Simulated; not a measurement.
# SiNHO+ (doublet): correlated methods under varied settings

What do other methods and options give for SiNHO+ (doublet) at this geometry, and how long do they take?

Method: the settings change from run to run; program: unnamed code, Gaussian basis.

20 further runs of the same task are left out: 7 that didn't finish, 13 set aside as unsound or not needed. Runs told in other sessions of the task aren't counted.

## (1) What is computed

The geometry is a PBE0/def2-TZVP stationary point (not a proven minimum) of the parent state, kept for this charge and spin.

4 atoms, charge 1, spin multiplicity 2.

Atoms are counted from 1 here; the program's logs count them from 0.

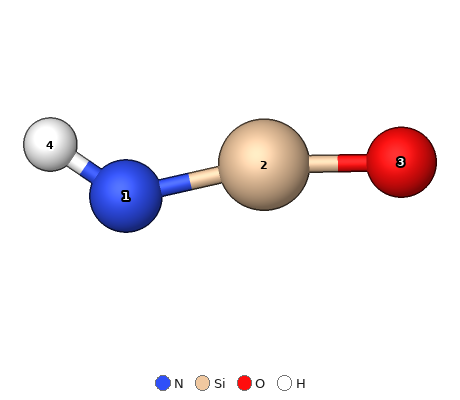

The geometry (nitrogen blue, silicon light orange, oxygen red, hydrogen white); atoms are numbered from 1 in the order of the file.

## (2) BCCD/cc-pVDZ

The input, in.yaml:

```yaml
crystal:
  periodic: [false, false, false]
  atoms:
    - {symbol: N, position_ang: [0.000012, -0.239716, 0.953850]}
    - {symbol: Si, position_ang: [0.000042, -0.027109, -0.589510]}
    - {symbol: O, position_ang: [-0.000001, -0.130416, -2.095112]}
    - {symbol: H, position_ang: [-0.000052, 0.397241, 1.730772]}
basis:
  gaussian: {orbitals: cc-pVDZ, fitting: {mean_field: def2-universal-jkfit}}
total_charge: 1
magnetization: {spin_polarized: true, initial_magnetization: 1}
hamiltonian: {xc: {name: B3LYP}}
correlation: {method: bccd, electrons: outside_noble_gas}
output: {forces: true}
```

Launch:

```console
> dft run in.yaml --threads 1 --pin off --events-out ev --progress --plain --max-ram 2393MiB
```

The program printed, shortened:

```text
Functional definition: B3LYP
  name "B3LYP"
  cite "Stephens, Devlin, Chabalowski & Frisch, J. Phys. Chem. 98, 11623 (1994) doi:10.1021/j100096a001"
  cite "Becke, Phys. Rev. A 38, 3098 (1988) doi:10.1103/PhysRevA.38.3098"
  cite "Lee, Yang & Parr, Phys. Rev. B 37, 785 (1988) doi:10.1103/PhysRevB.37.785"
  cite "Vosko, Wilk & Nusair, Can. J. Phys. 58, 1200 (1980) doi:10.1139/p80-159"
[...]
300 factors; integrals over basis functions are off by at most 1.9e-1 eV
[...]
mean field -11419.29278043 eV, -419.6512694061 hartree, gradient 5.4e-6 eV, S^2 0.774686; 2 other end points of the search recorded, 0 dependent functions left out
7 core orbitals not correlated: weight in the atoms' cores, before any rotation towards them, 1.000 or more for the frozen orbitals, at most 0.000 for the correlated occupied ones
reference -11384.83925443 eV, -418.3851256793 hartree; 8, 7 occupied and 36, 37 virtual orbitals, 300 factors
second order -12.42428843 eV of doubles, -0.60638537 eV of singles
cycle   1  -11.46771917 eV  change    7.8e-1 eV  update   1.6e-1
[...]
cycle  23  -12.19785135 eV  change    9.2e-8 eV  update   1.4e-7
WARN: these amplitudes may be one of several solutions (largest doubles amplitude 0.07, level shift 2.05 eV)
[...]
Total energy: -11397.03710578 eV, -418.8333884482 hartree
Atom 0 at     0.000012    -0.239716     0.953850 Å, force    -0.000014    -1.162153     4.268686 eV/Å
Atom 1 at     0.000042    -0.027109    -0.589510 Å, force     0.000040     0.574926    -4.191833 eV/Å
Atom 2 at    -0.000001    -0.130416    -2.095112 Å, force     0.000026    -0.029074    -1.175598 eV/Å
Atom 3 at    -0.000052     0.397241     1.730772 Å, force    -0.000052     0.616301     1.098745 eV/Å
Dipole moment:     0.000016     0.329028     0.960294 e Å
```

Run time: 12 s. Hardware: 1 thread of Arm Neoverse V1, shared host.

From the report: ⟨S²⟩ of the determinant 0.775 (pure doublet: 0.75); correlation -12.1979 eV; largest double amplitude 0.07. The report flags that the cluster equations may have other roots.

## (3) HF (ROHF)/6-31G

The input, in.yaml:

```yaml
crystal:
  periodic: [false, false, false]
  atoms:
    - {symbol: N, position_ang: [0.000012, -0.239716, 0.953850]}
    - {symbol: Si, position_ang: [0.000042, -0.027109, -0.589510]}
    - {symbol: O, position_ang: [-0.000001, -0.130416, -2.095112]}
    - {symbol: H, position_ang: [-0.000052, 0.397241, 1.730772]}
basis:
  gaussian: {orbitals: 6-31G}
total_charge: 1
magnetization: {spin_polarized: false, initial_magnetization: 1}
hamiltonian: {xc: hf}
output: {forces: true, orbitals: {seedname: orbitals}}
```

Launched as before.

The program printed, shortened:

```text
Functional definition: HF
  name "HF"
  cite "Fock, Z. Phys. 61, 126 (1930) doi:10.1007/BF01340294"
  parent pbe
[...]
380 factors; integrals over basis functions are off by at most 2.5e-4 eV
[...]
mean field -11381.61838917 eV, -418.2667610639 hartree, gradient 5.8e-6 eV, S^2 0.750000; 2 other end points of the search recorded, 0 dependent functions left out
[...]
reference -11381.61838917 eV, -418.2667610639 hartree; 15, 14 occupied and 18, 19 virtual orbitals, 380 factors
Total energy: -11381.61838917 eV, -418.2667610639 hartree
Atom 0 at     0.000012    -0.239716     0.953850 Å, force    -0.000150     0.232999     6.100991 eV/Å
Atom 1 at     0.000042    -0.027109    -0.589510 Å, force     0.000106     0.346476    -4.958222 eV/Å
Atom 2 at    -0.000001    -0.130416    -2.095112 Å, force     0.000012    -0.055072    -1.909955 eV/Å
Atom 3 at    -0.000052     0.397241     1.730772 Å, force     0.000033    -0.524403     0.767186 eV/Å
Dipole moment:     0.000026     0.480484     1.154778 e Å
```

Run time: 0.6 s. Hardware: 1 thread of Arm Neoverse V1, shared host.

## (4) CCSD on ROHF/cc-pVDZ

in.yaml: that of step 3 with these lines changed.

```diff
@@ -8,6 +8,5 @@
 basis:
-  gaussian: {orbitals: 6-31G}
+  gaussian: {orbitals: cc-pVDZ}
 total_charge: 1
 magnetization: {spin_polarized: false, initial_magnetization: 1}
-hamiltonian: {xc: hf}
-output: {forces: true, orbitals: {seedname: orbitals}}
+correlation: {method: ccsd, electrons: outside_noble_gas}
```

Launched as before.

The program printed, shortened:

```text
Functional definition: HF
  name "HF"
  cite "Fock, Z. Phys. 61, 126 (1930) doi:10.1007/BF01340294"
  parent pbe
[...]
492 factors; integrals over basis functions are off by at most 9.8e-4 eV
[...]
mean field -11385.71559769 eV, -418.4173307000 hartree, gradient 4.5e-6 eV, S^2 0.750000; 9 other end points of the search recorded, 0 dependent functions left out
[...]
determinant -11385.71559769 eV, -418.4173307000 hartree, with singles and doubles -11397.17270705 eV, -418.8383717029 hartree
determinant -11385.30823192 eV, -418.4023602839 hartree, with singles and doubles -11396.76690153 eV, -418.8234586252 hartree
determinant -11384.91800495 eV, -418.3880197072 hartree, with singles and doubles -11396.51760057 eV, -418.8142969838 hartree
determinant -11384.81380892 eV, -418.3841905739 hartree, with singles and doubles -11396.20624700 eV, -418.8028549513 hartree
determinant -11384.47572439 eV, -418.3717661967 hartree, with singles and doubles -11396.99803131 eV, -418.8319524881 hartree
determinant -11385.71559769 eV, -418.4173307000 hartree, with singles and doubles -11397.20130833 eV, -418.8394227808 hartree
determinant -11385.30823192 eV, -418.4023602839 hartree, with singles and doubles -11396.80529090 eV, -418.8248694086 hartree
determinant -11384.47572439 eV, -418.3717661967 hartree, with singles and doubles -11397.10325995 eV, -418.8358195691 hartree
7 core orbitals not correlated: weight in the atoms' cores, before any rotation towards them, 1.000 or more for the frozen orbitals, at most 0.000 for the correlated occupied ones
reference -11385.71559769 eV, -418.4173307000 hartree; 8, 7 occupied and 36, 37 virtual orbitals, 492 factors
second order -11.08634884 eV of doubles, -0.06573812 eV of singles
cycle   1  -11.48570649 eV  change    4.2e-6 eV  update   2.5e-6
Total energy: -11397.20130418 eV, -418.8394226282 hartree
```

Run time: 12 s. Hardware: 1 thread of Arm Neoverse V1, shared host.

From the report: correlation -11.4857 eV; T1 0.047; largest double amplitude 0.07.

## (5) BCCD(T) on ROHF/cc-pVDZ

in.yaml: that of step 4 with these lines changed.

```diff
@@ -11,2 +11,3 @@
 magnetization: {spin_polarized: false, initial_magnetization: 1}
-correlation: {method: ccsd, electrons: outside_noble_gas}
+correlation: {method: bccd_t, electrons: outside_noble_gas}
+scf: {lower_state_search: off}
```

The command is unchanged.

The program printed, shortened:

```text
Functional definition: HF
  name "HF"
  cite "Fock, Z. Phys. 61, 126 (1930) doi:10.1007/BF01340294"
  parent pbe
[...]
492 factors; integrals over basis functions are off by at most 9.8e-4 eV
[...]
mean field -11385.71559769 eV, -418.4173307000 hartree, gradient 4.5e-6 eV, S^2 0.750000; 0 other end points of the search recorded, 0 dependent functions left out
7 core orbitals not correlated: weight in the atoms' cores, before any rotation towards them, 1.000 or more for the frozen orbitals, at most 0.000 for the correlated occupied ones
reference -11385.71559769 eV, -418.4173307000 hartree; 8, 7 occupied and 36, 37 virtual orbitals, 492 factors
second order -11.08634884 eV of doubles, -0.06573812 eV of singles
cycle   1  -10.70875235 eV  change    4.4e-1 eV  update   1.6e-1
[...]
cycle  17  -11.39494966 eV  change   -1.4e-5 eV  update   9.4e-6
perturbative correction -0.58257368 eV, -0.0214091877 hartree
Total energy: -11397.69312103 eV, -418.8574965640 hartree
Checks for a lower state left out: stability, starts, cluster_reference, orbital_swaps, neighbouring_geometries, increment
```

Run time: 3.1 s. Hardware: 1 thread of Arm Neoverse V1, shared host.

From the report: correlation -11.9775 eV; largest double amplitude 0.07.

## (6) CCSD(T) on UHF/cc-pVDZ

The input, in.yaml:

```yaml
crystal:
  periodic: [false, false, false]
  atoms:
    - {symbol: N, position_ang: [0.000012, -0.239716, 0.953850]}
    - {symbol: Si, position_ang: [0.000042, -0.027109, -0.589510]}
    - {symbol: O, position_ang: [-0.000001, -0.130416, -2.095112]}
    - {symbol: H, position_ang: [-0.000052, 0.397241, 1.730772]}
basis:
  gaussian: {orbitals: cc-pVDZ, point_charges: [{charge: 1.00, position_ang: [3.724, -0.034, 0.312]}]}
total_charge: 1
magnetization: {spin_polarized: true, initial_magnetization: 1}
correlation: {method: ccsd_t, electrons: outside_noble_gas}
```

Launched as before.

The program printed, shortened:

```text
Functional definition: HF
  name "HF"
  cite "Fock, Z. Phys. 61, 126 (1930) doi:10.1007/BF01340294"
  parent pbe
[...]
492 factors; integrals over basis functions are off by at most 9.8e-4 eV
[...]
mean field -11382.18263842 eV, -418.2874968413 hartree, gradient 2.6e-6 eV, S^2 1.195748; 16 other end points of the search recorded, 0 dependent functions left out
determinant -11382.18263842 eV, -418.2874968413 hartree, with singles and doubles -11393.33889931 eV, -418.6974818672 hartree
determinant -11381.84198529 eV, -418.2749780697 hartree, with singles and doubles -11393.24515727 eV, -418.6940369108 hartree
determinant -11381.46626565 eV, -418.2611706277 hartree, with singles and doubles -11392.61860033 eV, -418.6710113678 hartree
determinant -11381.45825298 eV, -418.2608761674 hartree, with singles and doubles -11392.80309759 eV, -418.6777915170 hartree
[...]
determinant -11382.18263842 eV, -418.2874968413 hartree, with singles and doubles -11393.40785549 eV, -418.7000159599 hartree
determinant -11381.84198529 eV, -418.2749780697 hartree, with singles and doubles -11393.33826716 eV, -418.6974586363 hartree
determinant -11381.45825298 eV, -418.2608761674 hartree, with singles and doubles -11393.14094685 eV, -418.6902072483 hartree
7 core orbitals not correlated: weight in the atoms' cores, before any rotation towards them, 1.000 or more for the frozen orbitals, at most 0.000 for the correlated occupied ones
reference -11382.18263842 eV, -418.2874968413 hartree; 8, 7 occupied and 36, 37 virtual orbitals, 492 factors
second order -9.87545834 eV of doubles, -0.00000000 eV of singles
cycle   1  -11.22522950 eV  change   -1.2e-5 eV  update   6.1e-6
cycle   2  -11.22523630 eV  change   -6.8e-6 eV  update   4.9e-6
perturbative correction -0.44642865 eV, -0.0164059504 hartree
Total energy: -11393.85430337 eV, -418.7164226170 hartree
```

Run time: 27 s. Hardware: 1 thread of Arm Neoverse V1, shared host.

From the report: ⟨S²⟩ of the determinant 1.196 (pure doublet: 0.75); correlation -11.6717 eV; T1 0.081; largest double amplitude 0.07.

[end of part 1 of 2]
